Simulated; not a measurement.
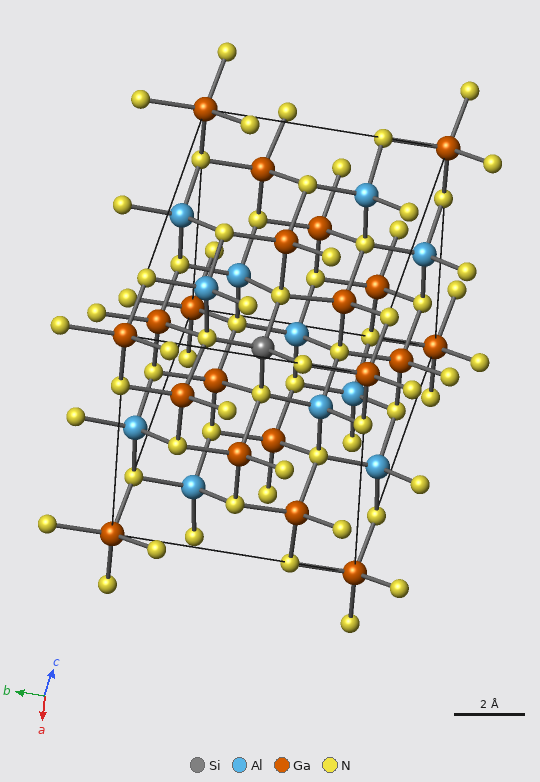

Fig. 1: The structure as given in the input (ball-and-stick view of the cell of the calculation, seen at an oblique angle; bonded neighbours outside the cell are drawn too).

Run report: Al₇Ga₈SiN₁₆ (charge −1), geometry relaxation (part 1 of 3)

System: Al₇Ga₈SiN₁₆ (defect cell, 32 atoms in the cell, total charge −1).
Method: DFT PBE, scalar-relativistic, plane waves, PAW, no spin polarisation.

The structure derives from a Materials Project entry. It belongs to a series of runs on one base structure; here: Si on a Al site (c), charge -1, atoms relaxed at the host's cell.

Input
```yaml
crystal:
  lattice:
    - [6.3365469518, 0.0, -4.4631407588]
    - [-6.3365469518, 0.0, -4.4631407588]
    - [0.0, 6.3365469518, 4.4631407588]
  atoms:
    - { symbol: Si, position: [0.25, 0.5, 0.25] }
    - { symbol: Al, position: [0.0027084671, 0.2527084671, 0.7513818825] }
    - { symbol: Al, position: [0.4972915329, 0.2486734154, 0.25] }
    - { symbol: Al, position: [-0.0013265846, 0.7472915329, 0.25] }
    - { symbol: Al, position: [0.75, 0.5, 0.75] }
    - { symbol: Al, position: [0.25, 0.0, 0.75] }
    - { symbol: Al, position: [0.75, 0.0, 0.25] }
    - { symbol: Al, position: [0.5013265846, 0.7513265846, 0.7486181175] }
    - { symbol: Ga, position: [0.0014731395, -0.000512454, 0.0018378772] }
    - { symbol: Ga, position: [0.750512454, 0.7523503312, 0.5019855935] }
    - { symbol: Ga, position: [0.2503647377, 0.7485268605, -0.0019855935] }
    - { symbol: Ga, position: [0.749487546, 0.2514731395, 0.0018378772] }
    - { symbol: Ga, position: [0.5023503312, 0.000512454, 0.5019855935] }
    - { symbol: Ga, position: [-0.0023503312, 0.4996352623, 0.4981621228] }
    - { symbol: Ga, position: [0.4985268605, 0.5003647377, -0.0019855935] }
    - { symbol: Ga, position: [0.2496352623, 0.2476496688, 0.4981621228] }
    - { symbol: "N", position: [0.0198127607, 0.2698127607, 0.0147789481] }
    - { symbol: "N", position: [0.7573878134, 0.0073878134, 0.502536666] }
    - { symbol: "N", position: [0.2554727379, 0.0047728834, 0.0006987353] }
    - { symbol: "N", position: [0.7547728834, 0.5054727379, 0.0006987353] }
    - { symbol: "N", position: [0.5047740026, 0.2540741482, 0.4993012647] }
    - { symbol: "N", position: [0.0040741482, 0.7547740026, 0.4993012647] }
    - { symbol: "N", position: [0.5048511474, 0.7548511474, -0.002536666] }
    - { symbol: "N", position: [0.2550338126, 0.5050338126, 0.4852210519] }
    - { symbol: "N", position: [0.2449661874, 0.7301872393, 0.25] }
    - { symbol: "N", position: [0.9952259974, 0.4945272621, 0.7493001455] }
    - { symbol: "N", position: [0.4801872393, 0.4949661874, 0.25] }
    - { symbol: "N", position: [0.9951488526, 0.9926121866, 0.25] }
    - { symbol: "N", position: [0.7452271166, 0.7459258518, 0.7506998545] }
    - { symbol: "N", position: [0.2445272621, 0.2452259974, 0.7493001455] }
    - { symbol: "N", position: [0.7426121866, 0.2451488526, 0.25] }
    - { symbol: "N", position: [0.4959258518, 0.9952271166, 0.7506998545] }
  host:
    lattice:
      - [3.1682734759, 0.0, 0.0]
      - [0.0, 3.1682734759, 0.0]
      - [0.0, 0.0, 4.4631407588]
    atoms:
      - { symbol: Al, position: [0.5, 0.5, 0.5] }
      - { symbol: Ga, position: [0.0, 0.0, 0.0] }
      - { symbol: "N", position: [0.5, 0.0, 0.7382749162] }
      - { symbol: "N", position: [0.0, 0.5, 0.2617250838] }
total_charge: -1
basis:
  ecutwfc: 420
  xc_grid: 2
kpoints:
  mp_grid: { grid: [2, 2, 2], shift: [0.0, 0.0, 0.0] }
hamiltonian:
  xc: pbe
scf:
  occupations: { method: gaussian, width: 0.01 }
output:
  forces: true
  stress: false
  eigenvalues: true
  charged_corrections:
    defect_position: [0.25, 0.5, 0.25]
    epsilon: [[9.6244, 0.0, 0.0], [0.0, 9.6244, 0.0], [0.0, 0.0, 9.6691]]
  write_density: true
  write_potential: true
  elf: true
  volumetric_format: npy
relax:
  adjacent_minimum: "off"
  f_tol: 0.025
  max_steps: 45
```

Run on 4 threads of Intel Xeon @ 2.70GHz, 189 GiB of memory available, shared host.

Run as:
```bash
dft run input.yaml --threads 4 --pin off --max-ram 10240MiB --backend cpu --events-out ev --progress --plain --runs-dir out
```

What the program printed
```
Engine: dft, x86_64-unknown-linux-gnu
Pseudopotentials: kind: paw
Pseudopotential: Si, paw, valence charge 4, recommended cutoff 420 eV (normal), Si.paw
Pseudopotential: Al, paw, valence charge 3, recommended cutoff 420 eV (normal), Al.paw
Pseudopotential: Ga, paw, valence charge 13, recommended cutoff 420 eV (normal), Ga.paw
Pseudopotential: N, paw, valence charge 5, recommended cutoff 420 eV (normal), N.paw
Functional definition: PBE
  parameter kappa = 0.804
  parameter beta = 0.06672455060314922
  exchange = pbe_x(kappa = kappa, mu = beta*pi^2/3)
  correlation = pbe_c(beta = beta)
Crystal: 32 atoms, lattice volume = 358.407 Å³
Basis set: ecut = 420 eV, 6979 PW (Γ), exchange–correlation on 108×108×108 points (8 copies of the dense FFT grid, shifted against one another)
Bands: 137, of which v1, the nominal top of the filled ones, is band 105 counted from 1 (104 counted from 0)
Symmetry: 8 space group operations
Space group: I-42m (ITA 121), of the structure as read, at distance tolerance 7.1e-5 Å
k-points: 4 of 8
Non-local potential: Si, projectors of the file, l = 0: 2, l = 1: 2, l = 2: 2
Non-local potential: Al, projectors of the file, l = 0: 2, l = 1: 2, l = 2: 1
Non-local potential: Ga, projectors of the file, l = 0: 2, l = 1: 2, l = 2: 3, l = 3: 1
Non-local potential: N, projectors of the file, l = 0: 2, l = 1: 2, l = 2: 1
PAW form: soft (Blöchl's): semilocal exchange-correlation on the pseudo side does not see the compensation charge
PAW one-centre angular grid: Si, 110 points (default); XC on 64 Gauss nodes
PAW one-centre angular grid: Al, 110 points (default); XC on 64 Gauss nodes
PAW one-centre angular grid: Ga, 590 points (default); XC on 64 Gauss nodes
PAW one-centre angular grid: N, 110 points (default); XC on 64 Gauss nodes
Initial density: superposition of atomic densities (neutral atoms scaled as one to the charged cell's electrons: chi_scale 0, normalization atom), corrected by the library's trained network
Initial wavefunctions: pseudopotential atomic-orbital guess
Functional: x = pbe(κ = 0.804, μ = 0.2195149727645171), c = pbe(β = 0.06672455060314922)
SCF iter   1: F=—  HF=-40821.203823 eV  |F-HF|=—  |Δ(HF+E_count)|=         —  Δρ=1.81e-2  dr2=8.90e-1  ethr=1.77e-3  ⟨swp⟩=6.2  Hψ=2363  notcnv=0  defer=26
preconditioner: auto → Resta (q_TF=auto, 2.496 Å⁻¹)  ε∞=4.6  [insulator: Δε(μ)=0.026 eV  Ē_g=15.062 eV  σ=0.010 eV  W_gap=0.93  n_scr=86 (ndim 8)  ℏωp=28.4 eV  f_vac=0.000  D(μ)=14.74/eV (n_scr^D=134)  ε∞_Penn≈4.6]
SCF iter   2: F=—  HF=-40820.918942 eV  |F-HF|=—  |Δ(HF+E_count)|=   2.85e-1  Δρ=5.53e-3  dr2=1.28e-1  ethr=4.24e-4  ⟨swp⟩=2.8  Hψ=1025  notcnv=0  defer=94
SCF iter   3: F=—  HF=-40820.874176 eV  |F-HF|=—  |Δ(HF+E_count)|=   4.48e-2  Δρ=2.92e-3  dr2=3.46e-2  ethr=6.10e-5  ⟨swp⟩=2.5  Hψ=891  notcnv=0  defer=94
SCF iter   4: F=—  HF=-40820.869513 eV  |F-HF|=—  |Δ(HF+E_count)|=   4.66e-3  Δρ=1.07e-3  dr2=3.44e-3  ethr=1.65e-5  ⟨swp⟩=2.5  Hψ=897  notcnv=0  defer=94
SCF iter   5: F=—  HF=-40820.871296 eV  |F-HF|=—  |Δ(HF+E_count)|=   1.78e-3  Δρ=5.20e-4  dr2=5.71e-4  ethr=1.64e-6  ⟨swp⟩=2.0  Hψ=921  notcnv=0  defer=94
SCF iter   6: F=—  HF=-40820.871422 eV  |F-HF|=—  |Δ(HF+E_count)|=   1.26e-4  Δρ=7.24e-5  dr2=2.06e-5  ethr=2.72e-7  ⟨swp⟩=3.0  Hψ=926  notcnv=0  defer=94
SCF iter   7: F=-40820.871429 eV  HF=-40820.871437 eV  |F-HF|=8.10e-6  |Δ(HF+E_count)|=   1.50e-5  Δρ=5.11e-5  dr2=9.83e-6  ethr=7.44e-9  ⟨swp⟩=20.2  Hψ=5292  notcnv=0
SCF 1 converged in 7 iterations: F = -40820.871429 eV  dr2 = 9.83e-6
  greatest PAW one-centre occupation: 0.995 electrons in one spin orbital (limit 2), on the Ga atom at site 11 (counted from 0), in its partial waves of l = 2
relax step   1: F+E_penalty+E_count = -40820.87142892 eV  Δ(F+E_penalty+E_count) = +0.000e0 eV  max|allowed force component| = 1.860e-1 eV/Å  Δτ_max = 0.0000 Å  (7 SCF iters, dr2 threshold 1.56e-5 eV, accepted)
Initial density: handed on by an earlier stage of this run
Initial wavefunctions: those handed on with the density
iter 1 solved again at ethr=1.54e-6 eV; its pass at ethr=3.10e-3 eV (dr2=3.24e-3 eV) is discarded
SCF iter   1: F=—  HF=-40820.886651 eV  |F-HF|=—  |Δ(HF+E_count)|=         —  Δρ=1.41e-3  dr2=3.32e-3  ethr=1.54e-6  ⟨swp⟩=2.0  Hψ=1362  notcnv=0  defer=94
preconditioner: auto → Resta (q_TF=auto, 2.496 Å⁻¹)  ε∞=4.4  [insulator: Δε(μ)=0.010 eV  Ē_g=15.413 eV  σ=0.010 eV  W_gap=0.51  n_scr=86 (ndim 8)  ℏωp=28.4 eV  f_vac=0.000  D(μ)=60.25/eV (n_scr^D=958)  ε∞_Penn≈4.4]
SCF iter   2: F=—  HF=-40820.885989 eV  |F-HF|=—  |Δ(HF+E_count)|=   6.62e-4  Δρ=6.98e-4  dr2=8.44e-4  ethr=1.54e-6  ⟨swp⟩=3.0  Hψ=844  notcnv=0  defer=94
preconditioner: auto → Kerker (q_TF=auto, 2.496 Å⁻¹)  [metal: Δε(μ)=0.010 eV  Ē_g=15.413 eV  σ=0.010 eV  W_gap=0.49  n_scr=86 (ndim 8)  ℏωp=28.4 eV  f_vac=0.000  D(μ)=61.51/eV (n_scr^D=1054)]
SCF iter   3: F=—  HF=-40820.885745 eV  |F-HF|=—  |Δ(HF+E_count)|=   2.45e-4  Δρ=9.75e-5  dr2=3.78e-5  ethr=4.02e-7  ⟨swp⟩=2.0  Hψ=845  notcnv=0  defer=94
SCF iter   4: F=—  HF=-40820.885747 eV  |F-HF|=—  |Δ(HF+E_count)|=   2.21e-6  Δρ=3.28e-5  dr2=5.72e-6  ethr=1.80e-8  ⟨swp⟩=2.0  Hψ=643  notcnv=0  defer=94
iter 5 did not close the SCF: its close was put off for the readings that it lacked (scf_convergence_deferred on its scf_iter line)
SCF iter   5: F=-40820.885745 eV  HF=-40820.885747 eV  |F-HF|=2.18e-6  |Δ(HF+E_count)|=   2.83e-7  Δρ=1.72e-5  dr2=1.25e-6  ethr=2.72e-9  ⟨swp⟩=2.0  Hψ=870  notcnv=0  defer=94
SCF iter   6: F=-40820.885746 eV  HF=-40820.885746 eV  |F-HF|=4.65e-7  |Δ(HF+E_count)|=   6.16e-7  Δρ=7.98e-6  dr2=5.08e-7  ethr=5.96e-10  ⟨swp⟩=14.8  Hψ=4227  notcnv=0
SCF 2 converged in 6 iterations: F = -40820.885746 eV  dr2 = 5.08e-7
  greatest PAW one-centre occupation: 0.995 electrons in one spin orbital (limit 2), on the Ga atom at site 8 (counted from 0), in its partial waves of l = 2
relax step   2: F+E_penalty+E_count = -40820.88574595 eV  Δ(F+E_penalty+E_count) = -1.432e-2 eV  max|allowed force component| = 1.019e-1 eV/Å  Δτ_max = 0.0086 Å  (6 SCF iters, dr2 threshold 2.16e-6 eV, accepted)
SCF iter   1: F=—  HF=-40820.893912 eV  |F-HF|=—  |Δ(HF+E_count)|=         —  Δρ=1.66e-3  dr2=6.11e-3  ethr=1.95e-5  ⟨swp⟩=3.2  Hψ=1151  notcnv=0  defer=94
preconditioner: auto → Resta (q_TF=auto, 2.496 Å⁻¹)  ε∞=4.4  [insulator: Δε(μ)=0.019 eV  Ē_g=15.410 eV  σ=0.010 eV  W_gap=0.82  n_scr=86 (ndim 8)  ℏωp=28.4 eV  f_vac=0.000  D(μ)=31.50/eV (n_scr^D=380)  ε∞_Penn≈4.4]
SCF iter   2: F=—  HF=-40820.892673 eV  |F-HF|=—  |Δ(HF+E_count)|=   1.24e-3  Δρ=7.52e-4  dr2=1.08e-3  ethr=2.91e-6  ⟨swp⟩=2.8  Hψ=891  notcnv=0  defer=94
SCF iter   3: F=—  HF=-40820.892559 eV  |F-HF|=—  |Δ(HF+E_count)|=   1.14e-4  Δρ=2.53e-4  dr2=1.78e-4  ethr=5.15e-7  ⟨swp⟩=2.2  Hψ=826  notcnv=0  defer=94
SCF iter   4: F=—  HF=-40820.892403 eV  |F-HF|=—  |Δ(HF+E_count)|=   1.56e-4  Δρ=7.29e-5  dr2=2.31e-5  ethr=8.49e-8  ⟨swp⟩=2.2  Hψ=871  notcnv=0  defer=94
SCF iter   5: F=—  HF=-40820.892405 eV  |F-HF|=—  |Δ(HF+E_count)|=   2.06e-6  Δρ=2.73e-5  dr2=2.45e-6  ethr=1.10e-8  ⟨swp⟩=2.0  Hψ=652  notcnv=0  defer=94
SCF iter   6: F=-40820.892405 eV  HF=-40820.892405 eV  |F-HF|=5.45e-8  |Δ(HF+E_count)|=   2.23e-7  Δρ=8.00e-6  dr2=2.21e-7  ethr=3.09e-10  ⟨swp⟩=17.2  Hψ=4901  notcnv=0
SCF 3 converged in 6 iterations: F = -40820.892405 eV  dr2 = 2.21e-7
  greatest PAW one-centre occupation: 0.995 electrons in one spin orbital (limit 2), on the Ga atom at site 9 (counted from 0), in its partial waves of l = 2
relax step   3: F+E_penalty+E_count = -40820.89240510 eV  Δ(F+E_penalty+E_count) = -6.659e-3 eV  max|allowed force component| = 1.885e-2 eV/Å  Δτ_max = 0.0089 Å  (6 SCF iters, dr2 threshold 6.49e-7 eV, accepted)
iter 1 solved again at ethr=1.05e-10 eV; its pass at ethr=3.10e-3 eV (dr2=2.20e-7 eV) is discarded
SCF iter   1: F=—  HF=-40820.892476 eV  |F-HF|=—  |Δ(HF+E_count)|=         —  Δρ=8.01e-6  dr2=2.21e-7  ethr=1.05e-10  ⟨swp⟩=1.0  Hψ=1296  notcnv=0
preconditioner: auto → Resta (q_TF=auto, 2.496 Å⁻¹)  ε∞=4.4  [insulator: Δε(μ)=0.014 eV  Ē_g=15.412 eV  σ=0.010 eV  W_gap=0.68  n_scr=86 (ndim 8)  ℏωp=28.4 eV  f_vac=0.000  D(μ)=46.60/eV (n_scr^D=674)  ε∞_Penn≈4.4]
SCF iter   2: F=-40820.892405 eV  HF=-40820.892405 eV  |F-HF|=2.45e-8  |Δ(HF+E_count)|=   7.10e-5  Δρ=3.66e-6  dr2=5.59e-8  ethr=4.76e-11  ⟨swp⟩=5.0  Hψ=3119  notcnv=0
SCF 4 converged in 2 iterations: F = -40820.892405 eV  dr2 = 5.59e-8
  greatest PAW one-centre occupation: 0.995 electrons in one spin orbital (limit 2), on the Ga atom at site 14 (counted from 0), in its partial waves of l = 2
relax step   4: F+E_penalty+E_count = -40820.89240519 eV  Δ(F+E_penalty+E_count) = -9.179e-8 eV  max|allowed force component| = 1.887e-2 eV/Å  Δτ_max = 0.0000 Å  (2 SCF iters, accepted)
```

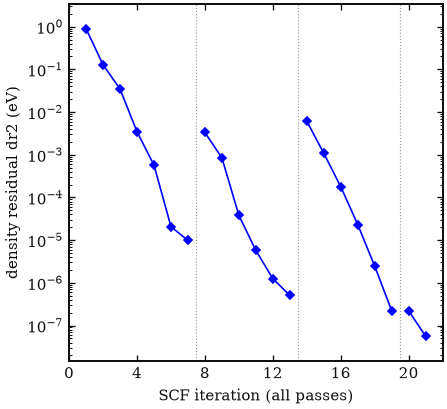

Fig. 2: Convergence of the self-consistent field: density residual dr2 against the SCF iteration. The dotted lines part the SCF passes of the relaxation: geometry steps, rejected trials and re-solves on a re-selected basis. The passes take 7, 6, 6 and 2 iterations.

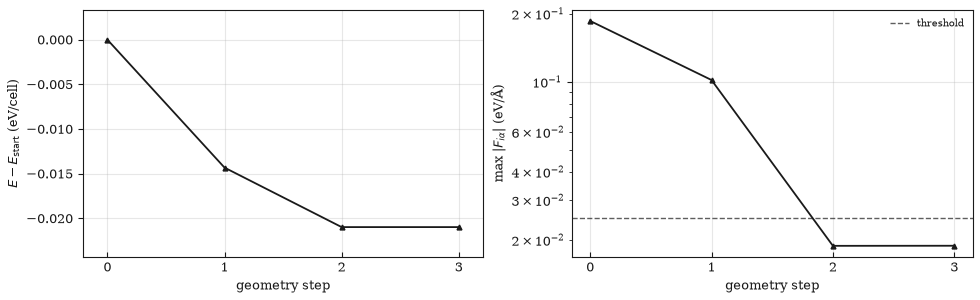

Fig. 3: Progress of the relaxation, step by step (the first geometry is step 0 here and step 1 in the log).

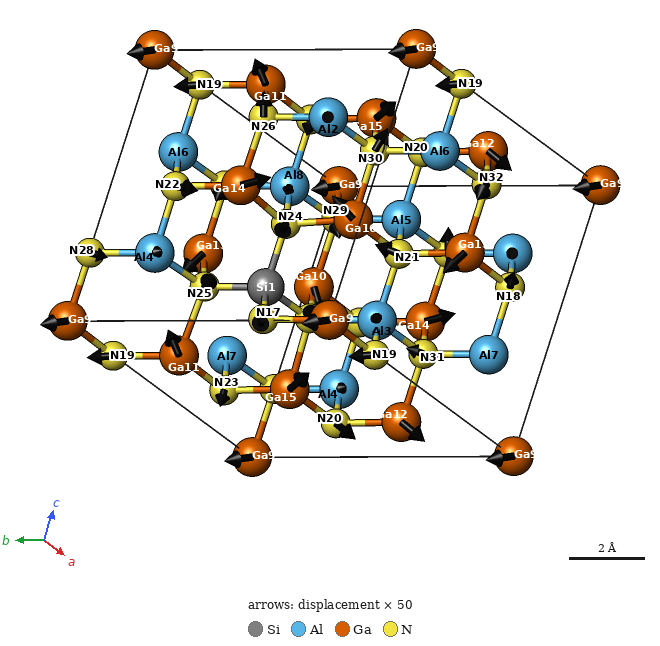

Fig. 4: The starting structure with the displacements as black arrows, magnified 50 times (ball-and-stick view of the cell of the calculation, seen at an oblique angle). The largest moves, 0.017 Å, are those of 8 atoms (Ga9, Ga10, Ga11, Ga12 and others). By element the largest moves are Ga 0.017 Å, N 0.015 Å, Al 0.006 Å. Si stays in place. The cell stays as it was. Among the contacts that change: Si1–N17 1.798 → 1.788 Å, Al7–N18 1.920 → 1.928 Å, Ga10–N18 1.958 → 1.964 Å, Al2–N17 1.958 → 1.952 Å. Over 3 geometry steps the energy falls by 21.0 meV per cell of the calculation. Largest force component: 0.19 eV/Å at the start, 0.019 eV/Å at the end. (Atoms are counted from 1 in the order of the input.)

Cost: the PBE relaxation behind this (32 atoms in its input) needed 16 s of wall time on 4 threads of Intel Xeon at 2.7 GHz. The machine was shared, and the program was a development build.
